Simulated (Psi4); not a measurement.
# C2H6O (dimethyl ether) at B3LYP/cc-pVDZ

Aim: the energy change on altering one bond length of C2H6O (dimethyl ether) at B3LYP/cc-pVDZ, from 2 runs. 

Program for the calculation: Psi4 1.11.

**The experiment to reproduce.**

From NIST CCCBDB, for the gas: dipole moment 1.3 D.

The runs below are set against these values where they give the same quantity.

## (1) The molecule

The species is C2H6O (9 atoms), meant as a singlet with charge 0. SMILES: `COC`. Geometry: relaxed at PBE0-D4/def2-TZVP.

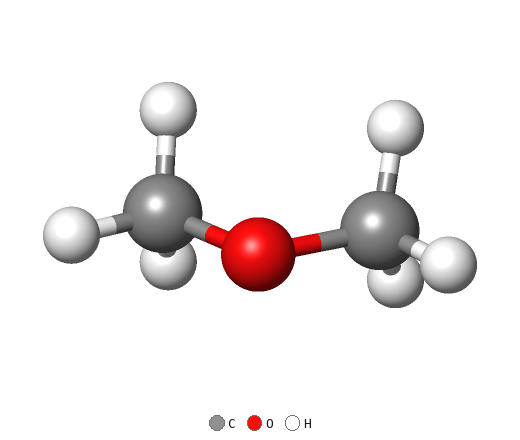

Viewed from a chosen angle; carbon grey, oxygen red, hydrogen white.

## (2) The energy at B3LYP/cc-pVDZ

Input file c2h6o.xyz:

```xyz
9
C2H6O
C     -0.413190     0.872670    -0.645330
O      0.563380    -0.127830    -0.595980
C      0.479050    -0.887610     0.575660
H     -1.427650     0.449000    -0.618190
H     -0.283130     1.417120    -1.580990
H     -0.312930     1.577090     0.193180
H     -0.493490    -1.394000     0.659910
H      1.266920    -1.640470     0.540090
H      0.621040    -0.265980     1.471640
```

Input file run.py:

```python
import psi4

psi4.set_memory('1600 MB')
psi4.set_num_threads(1)
psi4.set_output_file('c2h6o.out', False)

with open('c2h6o.xyz') as f:
    atoms = ''.join(f.readlines()[2:])
geom = psi4.geometry('0 1\n' + atoms + 'symmetry c1\nno_reorient\nno_com')

options = {'basis': 'cc-pVDZ', 'puream': True, 'e_convergence': 1e-09, 'd_convergence': 1e-08, 'scf_type': 'pk', 'dft_radial_points': 99, 'dft_spherical_points': 590}
psi4.set_options(options)

e_tot = psi4.energy('B3LYP')
print(f'total energy {e_tot:.8f} hartree = {e_tot * 27.211386:.5f} eV')
```

The run is started by

```
$ python run.py
```

c2h6o.out:

```text
[...]
  Running in c1 symmetry.
[...]
  Nuclear repulsion =   84.355496665087713
[...]
  Multiplicity = 1
[...]
  Nalpha       = 13
  Nbeta        = 13
[...]
    Number of basis functions: 72
[...]
   @RKS iter   1:  -154.80976459776366   -2.92931e-01   8.90372e-03 DIIS/ADIIS
[...]
   @RKS iter   9:  -155.02886532218520   -1.32729e-11   7.57609e-09 DIIS
[...]
    Orbital Energies [Eh]
    ---------------------
    Doubly Occupied:
       1A    -19.136144     2A    -10.224425     3A    -10.224420
       4A     -1.037408     5A     -0.721811     6A     -0.635918
       7A     -0.477038     8A     -0.470796     9A     -0.469816
      10A     -0.392708    11A     -0.375451    12A     -0.316057
      13A     -0.253093
[...]
  @RKS Final Energy:  -155.02886532218520
   => Energetics <=
    Nuclear Repulsion Energy =             84.3554966650877134
    One-Electron Energy =                -376.6798499057937875
    Two-Electron Energy =                 154.8579604346180361
    DFT Exchange-Correlation Energy =     -17.5624725160971948
    Empirical Dispersion Energy =           0.0000000000000000
    VV10 Nonlocal Energy =                  0.0000000000000000
    Total Energy =                       -155.0288653221851973
[...]
 Multipole Moments:
 ------------------------------------------------------------------------------------
     Multipole            Electronic (a.u.)      Nuclear  (a.u.)        Total (a.u.)
 ------------------------------------------------------------------------------------
 L = 1.  Multiply by 2.5417464519 to convert [e a0] to [Debye]
 Dipole X            :         -8.3758546            8.0747241           -0.3011305
 Dipole Y            :          1.9004506           -1.8321273            0.0683233
 Dipole Z            :          8.8605214           -8.5419778            0.3185436
 Magnitude           :                                                    0.4436414
[...]
```

On the terminal:

```text
total energy -155.02886532 hartree = -4218.55030 eV
```

Wall time 19 s (1 thread of Intel Xeon at 2.70GHz, shared host); peak memory 0.8 GiB.

## (3) The distorted shape: energy and gradient at B3LYP/cc-pVDZ

Input file input.json:

```json
{
 "schema_name": "qcschema_input",
 "schema_version": 1,
 "molecule": {
  "schema_name": "qcschema_molecule",
  "schema_version": 2,
  "symbols": ["C", "O", "C", "H", "H", "H", "H", "H", "H"],
  "geometry": [-0.93239087, 0.58414836, -2.48717627, 0.91305897, -1.30652263, -2.39391828, 0.75369837, -2.74229874, -0.17983957, -2.84944243, -0.21647191, -2.4358891, -0.68661309, 1.61300975, -4.25531741, -0.591352, 2.98026817, 0.36505729, -1.08413588, -3.69923715, -0.02063014, 2.24255689, -4.16499795, -0.24705712, 1.02202058, -1.56758829, 1.51331725],
  "molecular_charge": 0,
  "molecular_multiplicity": 1,
  "fix_symmetry": "c1",
  "fix_com": true,
  "fix_orientation": true
 },
 "driver": "gradient",
 "model": {
  "method": "b3lyp",
  "basis": "cc-pVDZ"
 },
 "keywords": {
  "reference": "rks",
  "puream": true,
  "e_convergence": 1e-09,
  "d_convergence": 1e-08,
  "scf_type": "pk",
  "dft_radial_points": 99,
  "dft_spherical_points": 590,
  "scf_properties": ["LOWDIN_CHARGES", "QUADRUPOLE", "MULLIKEN_CHARGES"]
 }
}
```

The run is started by

```
$ psi4 --qcschema input.json -n 1 --memory 1600MB
```

stdout, shortened:

```text
[...]
  Running in c1 symmetry.
[...]
  Nuclear repulsion =   82.099449999035215
[...]
  Multiplicity = 1
[...]
  Nalpha       = 13
  Nbeta        = 13
[...]
    Number of basis functions: 72
[...]
   @RKS iter   1:  -154.63375653208433   -3.28307e-01   9.43622e-03 DIIS/ADIIS
[...]
   @RKS iter  12:  -154.91943983004285   -2.01794e-12   2.60534e-09 DIIS
[...]
  @RKS Final Energy:  -154.91943983004285
   => Energetics <=
    Nuclear Repulsion Energy =             82.0994499990352153
    One-Electron Energy =                -371.7103580722952643
    Two-Electron Energy =                 152.1046585159239442
    DFT Exchange-Correlation Energy =     -17.4131902727067569
    Empirical Dispersion Energy =           0.0000000000000000
    VV10 Nonlocal Energy =                  0.0000000000000000
    Total Energy =                       -154.9194398300428475
[...]
 Multipole Moments:
[...]
  Mulliken Charges: (a.u.)
   Center  Symbol    Alpha    Beta     Spin     Total
       1     C     2.96473  2.96473  0.00000  0.07054
       2     O     4.12366  4.12366  0.00000 -0.24731
       3     C     2.93280  2.93280  0.00000  0.13439
       4     H     0.47766  0.47766  0.00000  0.04467
       5     H     0.47592  0.47592  0.00000  0.04816
       6     H     0.55729  0.55729  0.00000 -0.11458
       7     H     0.49397  0.49397  0.00000  0.01206
       8     H     0.48577  0.48577  0.00000  0.02846
       9     H     0.48819  0.48819  0.00000  0.02361
   Total alpha = 13.00000, Total beta = 13.00000, Total charge =  0.00000
[...]
  -Total Gradient:
     Atom            X                  Y                   Z
    ------   -----------------  -----------------  -----------------
       1       -0.023287679631     0.000035305026    -0.020067524400
       2        0.017006811128    -0.035138741008    -0.001261498240
       3        0.000124384432     0.009730383211    -0.006754213041
       4        0.004627352994    -0.005193133566    -0.015596615959
       5       -0.005359982942    -0.012002825662    -0.002582258164
       6        0.006985608190     0.040863425546     0.048058024032
       7        0.004675860125     0.002238372091    -0.000815367748
       8       -0.004390623400     0.004485935495     0.001258754291
       9       -0.000381626779    -0.005021006491    -0.002238599593
[...]
```

It took 28 s on 1 thread of Intel Xeon at 2.70GHz, shared host; peak memory 0.8 GiB.

## (4) Results

At B3LYP/cc-pVDZ:

| quantity | value |
| --- | --- |
| first shape: total energy | -155.02887 Eh |
| first shape: dipole moment | 1.13 D |
| first shape: HOMO energy | -6.89 eV |
| first shape: LUMO energy | 1.68 eV |
| first shape: HOMO–LUMO gap | 8.57 eV |
| distorted shape: total energy | -154.91944 Eh |
| distorted shape: dipole moment | 1.51 D |
| distorted shape: HOMO energy | -6.80 eV |
| distorted shape: LUMO energy | -1.50 eV |
| distorted shape: HOMO–LUMO gap | 5.30 eV |
| distorted shape: largest force on an atom | 3.264 eV/Å |
| energy change with the C1–H6 bond stretched from 1.100 to 1.980 Å | 2.978 eV |

With the C1–H6 bond stretched from 1.100 to 1.980 Å the energy rises by 2.98 eV (69 kcal/mol). The first shape isn't relaxed at this level, so the change isn't measured from a minimum. A restricted reference can't describe the breaking bond well at this length. The measured dipole moment is 1.30 D (NIST CCCBDB); the computed value is 0.17 D (13 %) too low. Mulliken charges (distorted shape) run from -0.25 on O2 to +0.13 on C3.
